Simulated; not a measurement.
# AlH3 (Pnnm), supercell: relax, then compare functionals

Aim: a relaxed structure, and a measure of how much its gap and residual forces hang on the functional.

Main program and level: unnamed code; Kohn-Sham DFT, PBE, PAW, plane waves; other functionals as single points.

## (1) The starting structure

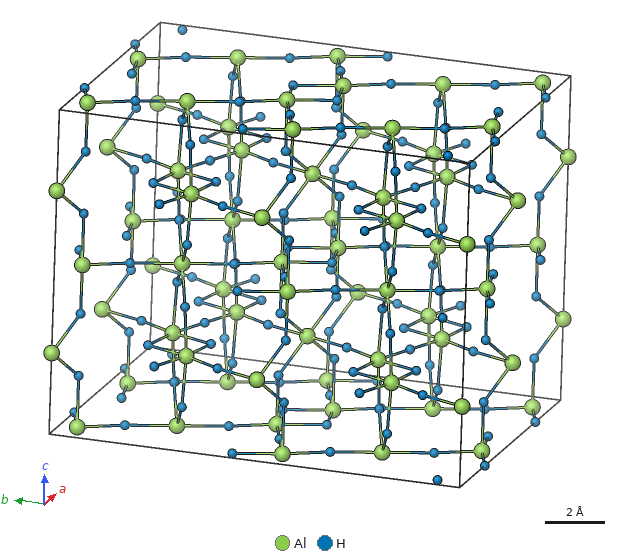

The starting structure, seen from a free direction (aluminium green, hydrogen blue). Bonds to atoms that aren't drawn are left out. Some periodic images of atoms are drawn too.

The cell holds 192 atoms: 48 Al and 144 H. Cell: a = 10.761 Å, b = 14.711 Å, c = 11.550 Å, α = 90.0°, β = 90.0°, γ = 90.0°. AlH3 (Pnnm, entry of the Crystallography Open Database) (cell 5.381, 7.356, 5.775, 90, 90, 90), 2 x 2 x 2 conventional cells; positions undisplaced.

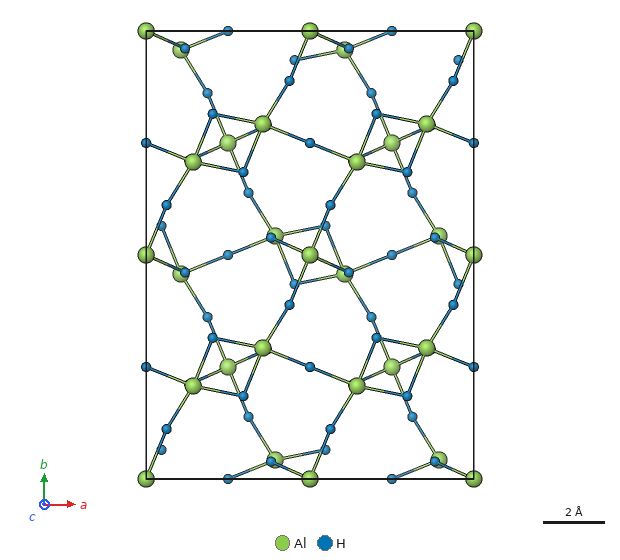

A slice 6 Å thick through the middle of the cell. Bonds to atoms that aren't drawn are left out.

## (2) The script

The script builds the cell with ASE, so the structure can be rebuilt from this text. Only Γ is sampled; the cell is 10.7 Å or more across in its periodic directions. Occupations are fixed because a gap is expected. No cutoff is typed, so the potentials' recommended one is used (420 eV). Relaxations have a force tolerance of 0.05 eV/Å and at most 150 steps, at fixed cell. Other functionals then run as single points, where residual forces and pressure hint at how far their own minimum lies, scaled by the stiffness.

Input file workflow.py:

```python
import time
import warnings
import numpy as np
from ase.neighborlist import neighbor_list
from ase.spacegroup import crystal
import dft as az

warnings.simplefilter("ignore", az.DeckWarning)
u = crystal(['Al', 'Al', 'H', 'H', 'H', 'H'], [[0, 0, 0.5], [0.78742, 0.08486, 0], [0, 0.5, 0.5], [0.7622, 0.0777, 0.3088], [0.0936, 0.1302, 0], [0.625, 0.2775, 0]],
            spacegroup=58, setting=1, cellpar=[5.3806, 7.3555, 5.7751, 90, 90, 90])
atoms = u.repeat([2, 2, 2])
atoms.wrap()
bond_cut = {('H', 'Al'): 2.17}  # longest bond (A)
print(atoms.get_chemical_formula(), "-", len(atoms), "atoms; cell", atoms.cell.cellpar().round(3))

def setup(atoms):
    return (
        az.Crystal.from_ase(atoms)
        .calculation()
        .functional("pbe")
        .kpoints(1, 1, 1)
        .occupations("fixed")
    )

def relaxed(atoms):
    steps = []
    calc = setup(atoms).relax(force_tolerance=0.05, max_steps=150).forces()
    keep = lambda event: steps.append(event["data"]) if event["event"] == "relax_step" and event["data"].get("accepted", True) else None
    try:
        az.Session.from_yaml(calc.to_yaml()).plan(threads=4).execute(on_event=keep)
    except az.NonConvergedError as error:
        print("relaxation stopped at the step limit:", str(error).split(". ")[0])
    final = atoms.copy()
    if steps[-1].get("cell"):
        final.set_cell(steps[-1]["cell"]["cell_ang"])
    final.positions = steps[-1]["positions_ang"]
    print(f"{len(steps)} steps, energy change {steps[-1]['lagrangian_ev'] - steps[0]['lagrangian_ev']:+.3f} eV, largest force component {steps[-1]['allowed_force_max_ev_ang']:.3f} eV/A", flush=True)
    return final

def gap_of(report):
    e = np.concatenate(report["eigenvalues_ev"]); f = np.concatenate(report["occupations"])
    f = f / f.max()  # a half-filled level counts on both sides, so the gap is then zero
    return e[f > 0.3].max(), e[f < 0.7].min()

free = atoms.copy()
free.set_constraint()
before = setup(free).forces().band_table().stress().run(threads=4).report
start = time.time()
final = relaxed(atoms)
final.set_constraint()
print(f"relaxation took {time.time() - start:.0f} s; cell now", final.cell.cellpar().round(3))
after = setup(final).forces().band_table().stress().run(threads=4).report
print("              F (eV/atom)  largest force  gap (eV)  P (GPa)")
for name, r in (("as built", before), ("relaxed", after)):
    homo, lumo = gap_of(r)
    print(f"{name:12s} {r['free_energy_ev'] / len(atoms):12.5f} {np.linalg.norm(r['forces_ev_ang'], axis=1).max():14.3f} {max(lumo - homo, 0):9.3f} {np.trace(r['stress_gpa']) / 3:8.2f}")

def bonds(a):
    i, j, d = neighbor_list("ijd", a, bond_cut)
    pair = np.array(["-".join(sorted(p)) for p in zip(np.array(a.symbols)[i], np.array(a.symbols)[j])])
    return {str(p): (int((pair == p).sum() // 2), round(float(d[pair == p].mean()), 3), round(float(d[pair == p].std()), 3)) for p in sorted(set(pair))}

print("bonds as built (count, mean, spread):", bonds(atoms))
print("bonds relaxed:                       ", bonds(final))
print("other functionals on the relaxed geometry")
print("    functional  rms force (eV/A)  gap (eV)  P (GPa)  time (s)")
for xc, vdw in [("pbe", "d4"), ("rpbe", None), ("revpbe", "d3bj"), ("pbe0", None)]:
    start = time.time()
    try:
        r = setup(final).functional(xc, dispersion=vdw or 'none').forces().band_table().stress().run(threads=4).report
    except az.DftError as error:
        print(xc, 'failed:', str(error)[:110])
        continue
    homo, lumo = gap_of(r)
    print(f"{xc + ('+' + vdw if vdw else ''):>14s} {np.sqrt(np.mean(np.square(r['forces_ev_ang']))):17.3f} {max(lumo - homo, 0):9.3f} {np.trace(r['stress_gpa']) / 3:8.2f} {time.time() - start:9.1f}", flush=True)
```

The run is started by

```sh
$ python workflow.py
```

Log:

```text
H144Al48 - 192 atoms; cell [10.761 14.711 11.55  90.    90.    90.   ]
4 steps, energy change -6.953 eV, largest force component 0.015 eV/A
relaxation took 25 s; cell now [10.761 14.711 11.55  90.    90.    90.   ]
              F (eV/atom)  largest force  gap (eV)  P (GPa)
as built       -146.23796          0.764     3.085     0.25
relaxed        -146.27417          0.021     3.416     1.31
bonds as built (count, mean, spread): {'Al-H': (288, 1.737, 0.053)}
bonds relaxed:                        {'Al-H': (288, 1.721, 0.022)}
other functionals on the relaxed geometry
    functional  rms force (eV/A)  gap (eV)  P (GPa)  time (s)
        pbe+d4             0.012     3.416    -0.12      13.9
          rpbe             0.009     3.579     2.72      11.3
   revpbe+d3bj             0.013     3.542    -1.08      10.8
          pbe0             0.029     5.253    -0.38     269.7
```

The job ended after 5.8 min (4 threads of Arm Neoverse V1, shared host; peak memory 5.2 GiB; 22 min of CPU time).

## (3) Looking at the results

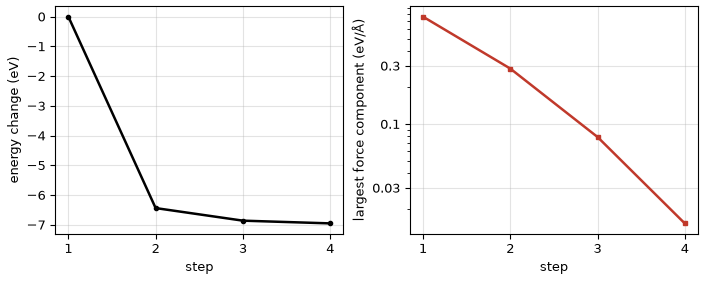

Energy and largest force along the relaxation.

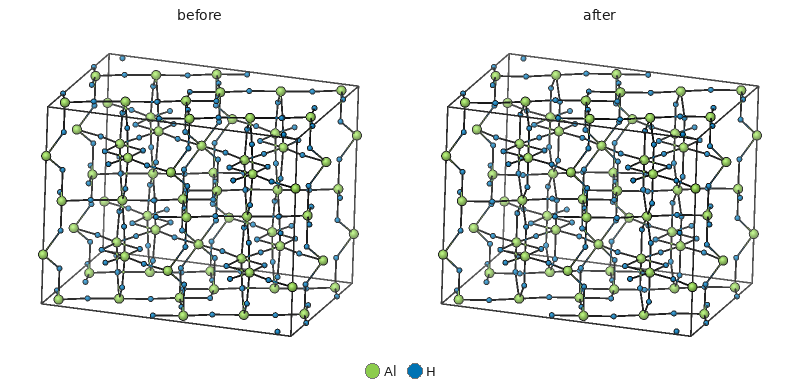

Before and after, at one scale. Bonds to atoms that aren't drawn are left out.

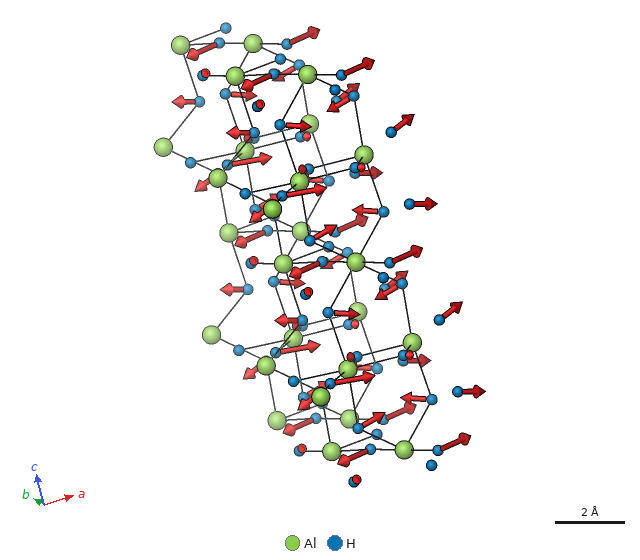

Displacements in the relaxation, exaggerated; the longest in the cell stands for 0.33 Å. Drawn is a slice 4 Å thick, seen at a slant to the bc plane. Bonds to atoms that aren't drawn are left out.

The atoms that moved most (Å):

```tsv
atom	dx	dy	dz	length
H22	-0.278	-0.184	0.000	0.333
H23	-0.278	0.184	0.000	0.333
H47	-0.278	0.184	0.000	0.333
H46	-0.278	-0.184	0.000	0.333
H118	-0.278	-0.184	0.000	0.333
H119	-0.278	0.184	0.000	0.333
H143	-0.278	0.184	0.000	0.333
H142	-0.278	-0.184	0.000	0.333
```

These labels count atoms from 1, where the script counts from 0.

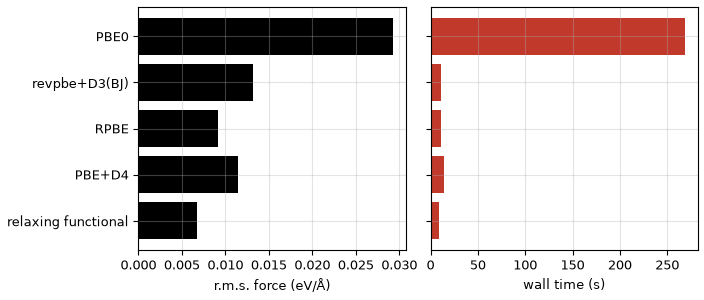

Residual force and time of each functional on the relaxed geometry.

## (4) Outcome

| Item | Value |
| --- | --- |
| energy gained by relaxing | 36.2 meV/atom |
| largest force | 0.76 → 0.021 eV/Å |
| gap on the mesh | 3.09 → 3.42 eV |
| pressure | 0.25 → 1.31 GPa |
| residual force on the relaxed geometry | 0.0091 eV/Å (RPBE) to 0.029 eV/Å (PBE0) |
| gap under the other functionals | 3.42 eV (PBE+D4) to 5.25 eV (PBE0) |
| pressure under the other functionals | -1.1 GPa (revpbe+D3(BJ)) to 2.7 GPa (RPBE), against 1.3 GPa for the relaxing one |

Relaxing lowers the energy by 36.2 meV/atom over 4 accepted steps, the start counted. Mean bond lengths within the typed cutoffs (spread in brackets): Al-H 1.737 (0.053) → 1.721 (0.022) Å. Relaxing widens the gap by 0.33 eV. On that geometry PBE0 leaves the largest residual forces, 0.029 eV/Å r.m.s. against 0.0067 for the functional that relaxed it. The other functionals move the gap by up to 1.8 eV, against 0.33 eV for the relaxation. Unless the band edges fold onto the sampled k-points, the gap at this level is narrower than the printed one, by up to an eV in wide bands, and a small gap may close. Local and semilocal functionals put gaps too low. The library's default PAW files were made with PBE and serve all functionals here, which enters the differences. The hybrid runs on one k-point, and its convergence with cell size wasn't tested, so its results are rough. The k-sampling is coarse for a crystal this narrow and wasn't tested: pressures can be off by a GPa or more, gaps can be off by tenths of an eV or more and small forces by their own size; differences on the same mesh are the more reliable part, a hybrid's apart. Notices that the program raised in these runs, those on memory apart (the script silences some of them): stress exchange threshold loose and stress SCF threshold loose.

[Logs are printed without paths, hosts, clocks, repeated set-up lines and the standing remarks that a program may print on its own settings, such as how far it seeks lower states.]

[Hosts, paths, dates, database ids (printed as entryN), source tags and the programs' standing remarks are cut or masked in the printed files.]

[Scripts of this kind were picked in part by their result: those with far moves, changed bonds, near-zero gaps or large misses at database cells are mostly left out.]
